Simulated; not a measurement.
# Atoms in GaS

GaS, trigonal, space group R3̄m (No. 166), a = 3.579 Å and c = 23.893 Å. This is the relaxed structure, by PBEsol.

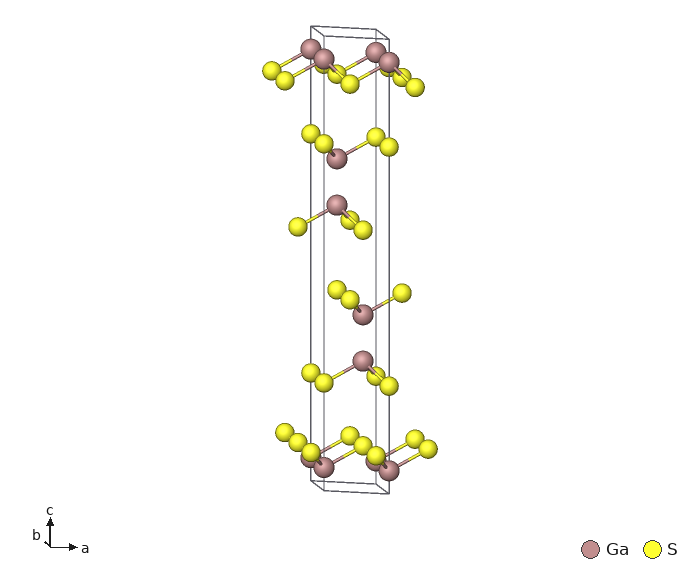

Thin lines mark the conventional cell. Atoms beyond the cell are drawn where they complete the neighbours of those inside.

Each Ga has three S neighbours, 2.33 Å away. Each S is bound to three Ga. The bonds drawn link the atoms into layers; none run from one layer to the next.

With 6 formula units in a cell of 265.0 Å³ the density is 3.83 g/cm³. Whether GaS takes this structure at room conditions isn't tested here.

The run (cell relaxation, PBEsol, GaS, 4 atoms, k-mesh 9×9×9, cutoff 420 eV) took 50 s on 2 threads of Arm Neoverse V2, shared host.
